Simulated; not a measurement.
**C3H8O2Sn: one molecule under many settings**

Aim: run C3H8O2Sn under a spread of inputs, and see what each costs and gives.

The runs use an electronic-structure code, Gaussian basis; the settings change from run to run.

## (1) The molecule

An earlier PBE0-D4 in a triple-zeta def2 set relaxation fixed the geometry. Sn takes a core potential in def2 sets; no spin-orbit term is included.

SMILES `CC(C)[O][Sn][OH]`, 14 atoms, charge 0, spin multiplicity 1.

Atoms are counted from 1 here; the program's logs count them from 0.

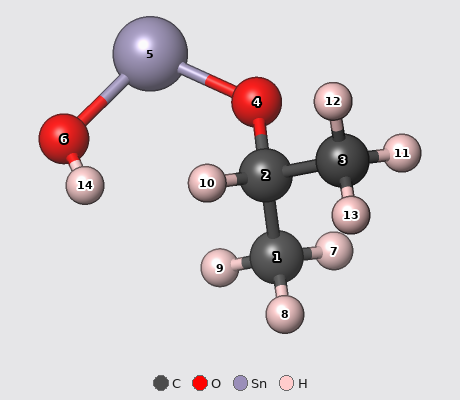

The geometry (carbon dark grey, oxygen red, tin purple, hydrogen pink); atoms are numbered from 1 in the order of the file.

As a file:

```csv
atom,x (Å),y (Å),z (Å)
C1,0.57590,-0.08873,1.21365
C2,-0.05020,-0.23195,-0.16292
C3,-0.17506,-1.68513,-0.57807
O4,-1.33310,0.34860,-0.17737
Sn5,-1.84783,2.23101,-0.51408
O6,-0.04813,3.01252,-0.79273
H7,-0.05860,-0.57136,1.96121
H8,1.56578,-0.55114,1.24737
H9,0.68227,0.96473,1.48602
H10,0.60454,0.27065,-0.89580
H11,-0.81040,-2.22134,0.13122
H12,-0.62962,-1.76028,-1.56748
H13,0.80376,-2.17081,-0.60664
H14,0.70769,2.42413,-0.71569
```

## (2) wB97M-V/x2c-TZVPPall

This run has charge +1, multiplicity 2, restricted open-shell orbitals, a grid of angular degree 11.

File in.yaml:

```yaml
crystal:
  periodic: [false, false, false]
  atoms:
    - {symbol: C, position_ang: [0.575899, -0.088726, 1.213655]}
    - {symbol: C, position_ang: [-0.050204, -0.231951, -0.162915]}
    - {symbol: C, position_ang: [-0.175057, -1.685133, -0.578066]}
    - {symbol: O, position_ang: [-1.333099, 0.348601, -0.177371]}
    - {symbol: Sn, position_ang: [-1.847829, 2.231014, -0.514076]}
    - {symbol: O, position_ang: [-0.048128, 3.012515, -0.792735]}
    - {symbol: H, position_ang: [-0.058600, -0.571359, 1.961210]}
    - {symbol: H, position_ang: [1.565782, -0.551139, 1.247368]}
    - {symbol: H, position_ang: [0.682266, 0.964726, 1.486015]}
    - {symbol: H, position_ang: [0.604538, 0.270653, -0.895799]}
    - {symbol: H, position_ang: [-0.810400, -2.221345, 0.131220]}
    - {symbol: H, position_ang: [-0.629618, -1.760279, -1.567478]}
    - {symbol: H, position_ang: [0.803757, -2.170808, -0.606641]}
    - {symbol: H, position_ang: [0.707692, 2.424130, -0.715685]}
basis:
  gaussian: {orbitals: x2c-TZVPPall, final_grid: {core_spheres: 5, valence_spheres: 4, degree: 11}}
total_charge: 1
magnetization: {spin_polarized: false, initial_magnetization: 1}
hamiltonian: {xc: {name: wB97M-V}}
```

Launch:

```bash
$ dft run in.yaml --threads 4 --pin off --events-out ev --progress --plain --max-ram 11315MiB
```

Output:

```text
Functional definition: wB97M-V
  name "wB97M-V"
  cite "Mardirossian & Head-Gordon, J. Chem. Phys. 144, 214110 (2016) doi:10.1063/1.4952647"
  cite "Becke, J. Chem. Phys. 107, 8554 (1997) doi:10.1063/1.475007"
  cite "Vydrov & Van Voorhis, J. Chem. Phys. 133, 244103 (2010) doi:10.1063/1.3521275"
  # Of w^i u^j: cxij and so on, Table III.
  parameter omega = 0.3/bohr
  parameter cx = 0.15
  parameter cx01 = 1.007
  parameter cx10 = 0.259
  parameter css00 = 0.443
  parameter css04 = -1.437
  parameter css10 = -4.535
  parameter css20 = -3.390
  parameter css43 = 4.278
  parameter cos00 = 1.000
  parameter cos10 = 1.358
  parameter cos20 = 2.924
  parameter cos21 = -8.812
  parameter cos60 = -1.390
  parameter cos61 = 9.142
  parameter b = 6.0
  parameter c = 0.01
  gx(w, u) = 1 - cx + cx01*u + cx10*w
  gss(w, u) = css00 + css04*u^4 + css10*w + css20*w^2 + css43*w^4*u^3
  gos(w, u) = cos00 + cos10*w + (cos20 + cos21*u)*w^2 + (cos60 + cos61*u)*w^6
  exchange = spin_sum(e_x_unif_sr(omega)*gx(b97_w, b97_u_x)) + cx*exact_x_sr(omega) + exact_x_lr(omega)
  correlation = spin_sum(e_c_pw_mod_same_spin*gss(b97_w, b97_u_same))
      + integral(e_c_pw_mod_opposite_spin*gos(b97_w_opposite, b97_u_opposite)) + vv10(b, c)
1950 factors; their error is unknown
423 factors; integrals over basis functions are off by at most 8.6e-6 eV
mean field evaluation 1: about -175373.4067 eV, gradient 1.0e2 eV
mean field evaluation 2: about -175322.4221 eV, gradient 1.8e2 eV
mean field evaluation 4: about -175394.4380 eV, gradient 2.1e1 eV
mean field evaluation 8: about -175395.2184 eV, gradient 1.4e0 eV
mean field evaluation 16: about -175395.2927 eV, gradient 2.9e-1 eV
mean field evaluation 32: about -175395.4222 eV, gradient 6.3e0 eV
mean field evaluation 64: about -175395.1547 eV, gradient 2.2e0 eV
mean field -175395.53831408 eV, -6445.6671456766 hartree, gradient 7.4e-6 eV, S^2 0.750000; 6 other end points of the search recorded, 0 dependent functions left out
reference -175395.53834343 eV, -6445.6671467551 hartree; 46, 45 occupied and 281, 282 virtual orbitals, 1950 factors
Total energy: -175395.53834343 eV, -6445.6671467551 hartree
Relativity: scalar
```

Wall time 1.7 min (4 threads of Arm Neoverse V2, shared host); peak memory 2.7 GiB.

## (3) BLYP/x2c-TZVPPall

Edit in.yaml of step 2 so:

```diff
@@ -18,5 +18,4 @@
 basis:
-  gaussian: {orbitals: x2c-TZVPPall, final_grid: {core_spheres: 5, valence_spheres: 4, degree: 11}}
-total_charge: 1
-magnetization: {spin_polarized: false, initial_magnetization: 1}
-hamiltonian: {xc: {name: wB97M-V}}
+  gaussian: {orbitals: x2c-TZVPPall}
+hamiltonian: {xc: {name: BLYP}}
+output: {forces: true}
```

Launched as before.

Output:

```text
Functional definition: BLYP
  name "BLYP"
  cite "Becke, Phys. Rev. A 38, 3098 (1988) doi:10.1103/PhysRevA.38.3098"
  cite "Lee, Yang & Parr, Phys. Rev. B 37, 785 (1988) doi:10.1103/PhysRevB.37.785"
  parameter beta = 0.0042
  parameter a = 0.04918
  parameter b = 0.132
  parameter c = 0.2533
  parameter d = 0.349
  exchange = b88_x(beta = beta)
  correlation = lyp_c(a = a, b = b, c = c, d = d)
1882 factors; their error is unknown
mean field evaluation 1: about -175394.6120 eV, gradient 1.2e2 eV
mean field evaluation 2: about -175186.4227 eV, gradient 2.9e2 eV
mean field evaluation 4: about -175420.2267 eV, gradient 3.9e1 eV
mean field evaluation 8: about -175422.8053 eV, gradient 8.6e-1 eV
mean field evaluation 16: about -175422.7619 eV, gradient 2.6e-3 eV
mean field -175422.76187608 eV, -6446.6675931274 hartree, gradient 1.1e-5 eV, S^2 0.000000; 0 other end points of the search recorded, 0 dependent functions left out
the calculation of the forces begins
reference -175422.76228031 eV, -6446.6676079825 hartree; 46, 46 occupied and 281, 281 virtual orbitals, 1882 factors
Total energy: -175422.76228031 eV, -6446.6676079825 hartree
Relativity: scalar
Atom 0 at     0.575899    -0.088726     1.213655 Å, force     0.169923     0.058480     0.328420 eV/Å
Atom 1 at    -0.050204    -0.231951    -0.162915 Å, force     0.514626    -0.101032    -0.165137 eV/Å
Atom 2 at    -0.175057    -1.685133    -0.578066 Å, force    -0.020498    -0.337930    -0.127160 eV/Å
Atom 3 at    -1.333099     0.348601    -0.177371 Å, force    -0.598768    -0.440144     0.128312 eV/Å
Atom 4 at    -1.847829     2.231014    -0.514076 Å, force    -1.110597     0.543348    -0.042111 eV/Å
Atom 5 at    -0.048128     3.012515    -0.792735 Å, force     0.400932     0.743184    -0.189513 eV/Å
Atom 6 at    -0.058600    -0.571359     1.961210 Å, force    -0.072907    -0.065878     0.134935 eV/Å
Atom 7 at     1.565782    -0.551139     1.247368 Å, force     0.154630    -0.062788     0.029335 eV/Å
Atom 8 at     0.682266     0.964726     1.486015 Å, force     0.031848     0.124126     0.068950 eV/Å
Atom 9 at     0.604538     0.270653    -0.895799 Å, force     0.108623     0.080775    -0.107830 eV/Å
Atom 10 at    -0.810400    -2.221345     0.131220 Å, force    -0.091546    -0.109072     0.087343 eV/Å
Atom 11 at    -0.629618    -1.760279    -1.567478 Å, force    -0.061991    -0.046332    -0.150812 eV/Å
Atom 12 at     0.803757    -2.170808    -0.606641 Å, force     0.136606    -0.098159    -0.019530 eV/Å
Atom 13 at     0.707692     2.424130    -0.715685 Å, force     0.439118    -0.288579     0.024799 eV/Å
Dipole moment:    -0.006335    -0.119585     0.031540 e Å
```

Run time: 4.9 s. Hardware: 4 threads of Arm Neoverse V2, shared host.

Largest force 1.237 eV/Å, dipole 0.59 D.

## (4) B2PLYP/def2-SVPD

This run has relativity set to scalar, high accuracy.

Edit in.yaml of step 3 so:

```diff
@@ -18,4 +18,4 @@
 basis:
-  gaussian: {orbitals: x2c-TZVPPall}
-hamiltonian: {xc: {name: BLYP}}
-output: {forces: true}
+  gaussian: {orbitals: def2-SVPD}
+hamiltonian: {xc: {name: B2PLYP}, pseudopotentials: {relativity: scalar}}
+accuracy: high
```

Launched as before.

Output:

```text
Functional definition: B2PLYP
  name "B2PLYP"
  cite "Grimme, J. Chem. Phys. 124, 034108 (2006) doi:10.1063/1.2148954"
  cite "Becke, Phys. Rev. A 38, 3098 (1988) doi:10.1103/PhysRevA.38.3098"
  cite "Lee, Yang & Parr, Phys. Rev. B 37, 785 (1988) doi:10.1103/PhysRevB.37.785"
  parameter a = 0.53
  parameter c = 0.27
  exchange = (1 - a)*b88_x + a*exact_x
  correlation = (1 - c)*lyp_c + c*(mp2_os + mp2_ss)
4223 factors; integrals over basis functions are off by at most 3.6e-9 eV
mean field evaluation 1: about -13132.7227 eV, gradient 7.3e1 eV
mean field evaluation 2: about -13133.1337 eV, gradient 7.3e1 eV
mean field evaluation 4: about -13143.8529 eV, gradient 1.2e1 eV
mean field evaluation 8: about -13144.1891 eV, gradient 1.8e0 eV
mean field evaluation 16: about -13144.1954 eV, gradient 4.6e-4 eV
mean field -13144.19541092 eV, -483.0402718958 hartree, gradient 6.8e-8 eV, S^2 0.000000; 0 other end points of the search recorded, 0 dependent functions left out
9 core orbitals not correlated: weight in the atoms' cores, before any rotation towards them, 1.000 or more for the frozen orbitals, at most 0.000 for the correlated occupied ones
reference -13144.19544086 eV, -483.0402729961 hartree; 23, 23 occupied and 170, 170 virtual orbitals, 4223 factors
second order -32.25455347 eV of doubles, -0.00000000 eV of singles
Total energy: -13152.90417030 eV, -483.3603128999 hartree
Relativity: scalar
```

Run time: 17 s. Hardware: 4 threads of Arm Neoverse V2, shared host; peak memory 1.5 GiB.

## (5) PBE-QIDH/def2-SVP

Set apart from the defaults: atoms shaken by 0.15 Å, a grid of angular degree 23.

File in.yaml:

```yaml
crystal:
  periodic: [false, false, false]
  atoms:
    - {symbol: C, position_ang: [0.619964, -0.194550, 1.008936]}
    - {symbol: C, position_ang: [0.076503, 0.013118, 0.067485]}
    - {symbol: C, position_ang: [-0.170043, -1.697642, -0.354997]}
    - {symbol: O, position_ang: [-1.564947, 0.530328, -0.001757]}
    - {symbol: Sn, position_ang: [-1.877011, 2.173467, -0.411194]}
    - {symbol: O, position_ang: [-0.015193, 3.115863, -0.923071]}
    - {symbol: H, position_ang: [-0.019641, -0.575065, 2.080279]}
    - {symbol: H, position_ang: [1.767273, -0.708431, 1.111915]}
    - {symbol: H, position_ang: [0.612050, 1.189415, 1.686547]}
    - {symbol: H, position_ang: [0.634780, 0.066310, -1.018208]}
    - {symbol: H, position_ang: [-0.951555, -1.924250, 0.124155]}
    - {symbol: H, position_ang: [-0.607433, -1.826560, -1.672523]}
    - {symbol: H, position_ang: [0.759656, -2.280350, -0.769166]}
    - {symbol: H, position_ang: [0.704207, 2.427752, -0.469951]}
basis:
  gaussian: {orbitals: def2-SVP, final_grid: {core_spheres: 8, valence_spheres: 7, degree: 23}}
hamiltonian: {xc: {name: PBE-QIDH}}
output: {forces: true}
```

Same command.

Output:

```text
Functional definition: PBE-QIDH
  name "PBE-QIDH"
  cite "Brémond, Sancho-García, Pérez-Jiménez & Adamo, J. Chem. Phys. 141, 031101 (2014) doi:10.1063/1.4890314"
  cite "Perdew, Burke & Ernzerhof, Phys. Rev. Lett. 77, 3865 (1996) doi:10.1103/PhysRevLett.77.3865"
  parameter a = 3^(-1/3)
  parameter c = 1/3
  exchange = (1 - a)*pbe_x + a*exact_x
  correlation = (1 - c)*pbe_c + c*(mp2_os + mp2_ss)
1452 factors; integrals over basis functions are off by at most 1.2e-3 eV
mean field evaluation 1: about -13109.8242 eV, gradient 6.5e1 eV
mean field evaluation 2: about -13109.9640 eV, gradient 6.5e1 eV
mean field evaluation 4: about -13119.4338 eV, gradient 6.6e0 eV
mean field evaluation 8: about -13119.5713 eV, gradient 7.9e-1 eV
mean field evaluation 16: about -13119.5738 eV, gradient 6.3e-4 eV
mean field -13119.57375259 eV, -482.1354426411 hartree, gradient 1.5e-6 eV, S^2 0.000000; 0 other end points of the search recorded, 0 dependent functions left out
9 core orbitals not correlated: weight in the atoms' cores, before any rotation towards them, 1.000 or more for the frozen orbitals, at most 0.000 for the correlated occupied ones
reference -13119.57376675 eV, -482.1354431615 hartree; 23, 23 occupied and 104, 104 virtual orbitals, 1452 factors
second order -30.12642321 eV of doubles, -0.00000000 eV of singles
the calculation of the forces begins
Total energy: -13129.61590782 eV, -482.5044850391 hartree
Atom 0 at     0.619964    -0.194550     1.008936 Å, force    16.864193    -2.220383    35.907226 eV/Å
Atom 1 at     0.076503     0.013118     0.067485 Å, force   -17.894870    -0.265024   -33.910815 eV/Å
Atom 2 at    -0.170043    -1.697642    -0.354997 Å, force     5.923162     2.974562   -11.149384 eV/Å
Atom 3 at    -1.564947     0.530328    -0.001757 Å, force     7.161087   -10.842200     3.011726 eV/Å
Atom 4 at    -1.877011     2.173467    -0.411194 Å, force    -1.492676    11.506808    -3.149786 eV/Å
Atom 5 at    -0.015193     3.115863    -0.923071 Å, force     1.435107    -4.174667     2.562984 eV/Å
Atom 6 at    -0.019641    -0.575065     2.080279 Å, force     1.701676     0.383597    -3.547000 eV/Å
Atom 7 at     1.767273    -0.708431     1.111915 Å, force    -3.480580     1.881625    -0.557124 eV/Å
Atom 8 at     0.612050     1.189415     1.686547 Å, force     0.977998    -2.651754    -1.276944 eV/Å
Atom 9 at     0.634780     0.066310    -1.018208 Å, force    -1.565305     1.676798     2.775291 eV/Å
Atom 10 at    -0.951555    -1.924250     0.124155 Å, force    -6.160049    -3.104519     4.841875 eV/Å
Atom 11 at    -0.607433    -1.826560    -1.672523 Å, force     0.656884     1.053423     3.881801 eV/Å
Atom 12 at     0.759656    -2.280350    -0.769166 Å, force    -1.417808     0.803615     2.556302 eV/Å
Atom 13 at     0.704207     2.427752    -0.469951 Å, force    -2.708819     2.978120    -1.946152 eV/Å
Dipole moment:     0.305275    -0.830953     0.186882 e Å
```

Run time: 4.3 s. Hardware: 4 threads of Arm Neoverse V2, shared host.

Largest force 39.732 eV/Å, dipole 4.35 D.

## (6) MP2/def2-TZVP

This run has correlated electrons set to outside_noble_gas.

File in.yaml:

```yaml
crystal:
  periodic: [false, false, false]
  atoms:
    - {symbol: C, position_ang: [0.575899, -0.088726, 1.213655]}
    - {symbol: C, position_ang: [-0.050204, -0.231951, -0.162915]}
    - {symbol: C, position_ang: [-0.175057, -1.685133, -0.578066]}
    - {symbol: O, position_ang: [-1.333099, 0.348601, -0.177371]}
    - {symbol: Sn, position_ang: [-1.847829, 2.231014, -0.514076]}
    - {symbol: O, position_ang: [-0.048128, 3.012515, -0.792735]}
    - {symbol: H, position_ang: [-0.058600, -0.571359, 1.961210]}
    - {symbol: H, position_ang: [1.565782, -0.551139, 1.247368]}
    - {symbol: H, position_ang: [0.682266, 0.964726, 1.486015]}
    - {symbol: H, position_ang: [0.604538, 0.270653, -0.895799]}
    - {symbol: H, position_ang: [-0.810400, -2.221345, 0.131220]}
    - {symbol: H, position_ang: [-0.629618, -1.760279, -1.567478]}
    - {symbol: H, position_ang: [0.803757, -2.170808, -0.606641]}
    - {symbol: H, position_ang: [0.707692, 2.424130, -0.715685]}
basis:
  gaussian: {orbitals: def2-TZVP}
hamiltonian: {xc: {name: HF}}
correlation: {method: mp2, electrons: outside_noble_gas}
```

The command is unchanged.

Output:

```text
Functional definition: HF
  name "HF"
  cite "Fock, Z. Phys. 61, 126 (1930) doi:10.1007/BF01340294"
  parent pbe
  exchange = exact_x
  correlation = 0
1885 factors; integrals over basis functions are off by at most 1.3e-3 eV
mean field evaluation 1: about -13094.1891 eV, gradient 6.0e1 eV
mean field evaluation 2: about -13094.4724 eV, gradient 6.0e1 eV
mean field evaluation 4: about -13102.0948 eV, gradient 5.6e0 eV
mean field evaluation 8: about -13102.2236 eV, gradient 5.7e-1 eV
mean field -13102.22476090 eV, -481.4978789563 hartree, gradient 2.6e-6 eV, S^2 0.000000; 0 other end points of the search recorded, 0 dependent functions left out
14 core orbitals not correlated: weight in the atoms' cores, before any rotation towards them, 0.652 or more for the frozen orbitals, at most 0.326 for the correlated occupied ones
reference -13102.22476090 eV, -481.4978789563 hartree; 18, 18 occupied and 221, 221 virtual orbitals, 1885 factors
second order -29.30822416 eV of doubles, -0.00000000 eV of singles
Total energy: -13131.53298507 eV, -482.5749363284 hartree
```

It took 3.7 s on 4 threads of Arm Neoverse V2, shared host; peak memory 0.78 GiB.

## (7) revPBE0/def2-TZVPD

This run has charge -1, multiplicity 2, restricted open-shell orbitals.

Edit in.yaml of step 6 so:

```diff
@@ -18,4 +18,6 @@
 basis:
-  gaussian: {orbitals: def2-TZVP}
-hamiltonian: {xc: {name: HF}}
-correlation: {method: mp2, electrons: outside_noble_gas}
+  gaussian: {orbitals: def2-TZVPD}
+total_charge: -1
+magnetization: {spin_polarized: false, initial_magnetization: 1}
+hamiltonian: {xc: {name: revPBE0}}
+output: {forces: true}
```

The command is unchanged.

Output:

```text
Functional definition: revPBE0
  name "revPBE0"
  cite "Zhang & Yang, Phys. Rev. Lett. 80, 890 (1998) doi:10.1103/PhysRevLett.80.890"
  cite "Adamo & Barone, J. Chem. Phys. 110, 6158 (1999) doi:10.1063/1.478522"
  cite "Perdew, Burke & Ernzerhof, Phys. Rev. Lett. 77, 3865 (1996) doi:10.1103/PhysRevLett.77.3865"
  parameter a = 0.25
  parameter kappa = 1.245
  parameter beta = 0.06672455060314922
  exchange = (1 - a)*pbe_x(kappa = kappa, mu = beta*pi^2/3) + a*exact_x
  correlation = pbe_c(beta = beta)
1786 factors; their error is unknown
mean field evaluation 1: about -13161.9389 eV, gradient 6.3e1 eV
mean field evaluation 2: about -13141.7063 eV, gradient 1.1e2 eV
mean field evaluation 4: about -13169.4995 eV, gradient 4.8e0 eV
mean field evaluation 8: about -13169.5575 eV, gradient 3.1e-1 eV
mean field evaluation 16: about -13169.6138 eV, gradient 5.5e-4 eV
mean field evaluation 32: about -13169.5020 eV, gradient 1.9e0 eV
mean field -13169.61377555 eV, -483.9743795668 hartree, gradient 2.1e-5 eV, S^2 0.750000; 5 other end points of the search recorded, 0 dependent functions left out
the calculation of the forces begins
reference -13169.61383342 eV, -483.9743816934 hartree; 33, 32 occupied and 286, 287 virtual orbitals, 1786 factors
Total energy: -13169.61383342 eV, -483.9743816934 hartree
Atom 0 at     0.575899    -0.088726     1.213655 Å, force     0.215113     0.014769     0.152639 eV/Å
Atom 1 at    -0.050204    -0.231951    -0.162915 Å, force    -1.017596     0.579020    -0.062151 eV/Å
Atom 2 at    -0.175057    -1.685133    -0.578066 Å, force     0.088845    -0.199886    -0.052813 eV/Å
Atom 3 at    -1.333099     0.348601    -0.177371 Å, force     1.036148    -1.901682     0.289398 eV/Å
Atom 4 at    -1.847829     2.231014    -0.514076 Å, force    -2.044423     1.114755    -0.108161 eV/Å
Atom 5 at    -0.048128     3.012515    -0.792735 Å, force     1.624853     0.585746    -0.208268 eV/Å
Atom 6 at    -0.058600    -0.571359     1.961210 Å, force    -0.044789    -0.007250     0.044333 eV/Å
Atom 7 at     1.565782    -0.551139     1.247368 Å, force     0.164647    -0.071294     0.052150 eV/Å
Atom 8 at     0.682266     0.964726     1.486015 Å, force    -0.062538    -0.013434    -0.013035 eV/Å
Atom 9 at     0.604538     0.270653    -0.895799 Å, force     0.131715    -0.007464    -0.072052 eV/Å
Atom 10 at    -0.810400    -2.221345     0.131220 Å, force    -0.049501    -0.035439     0.033814 eV/Å
Atom 11 at    -0.629618    -1.760279    -1.567478 Å, force    -0.032564     0.023119    -0.032083 eV/Å
Atom 12 at     0.803757    -2.170808    -0.606641 Å, force     0.116316    -0.128387    -0.014371 eV/Å
Atom 13 at     0.707692     2.424130    -0.715685 Å, force    -0.126227     0.047428    -0.009400 eV/Å
Dipole moment:     0.551676    -0.722195     0.165184 e Å
```

Run time: 17 s. Hardware: 4 threads of Arm Neoverse V2, shared host; peak memory 1.5 GiB.

Largest force 2.331 eV/Å.

[end of part 1 of 2]
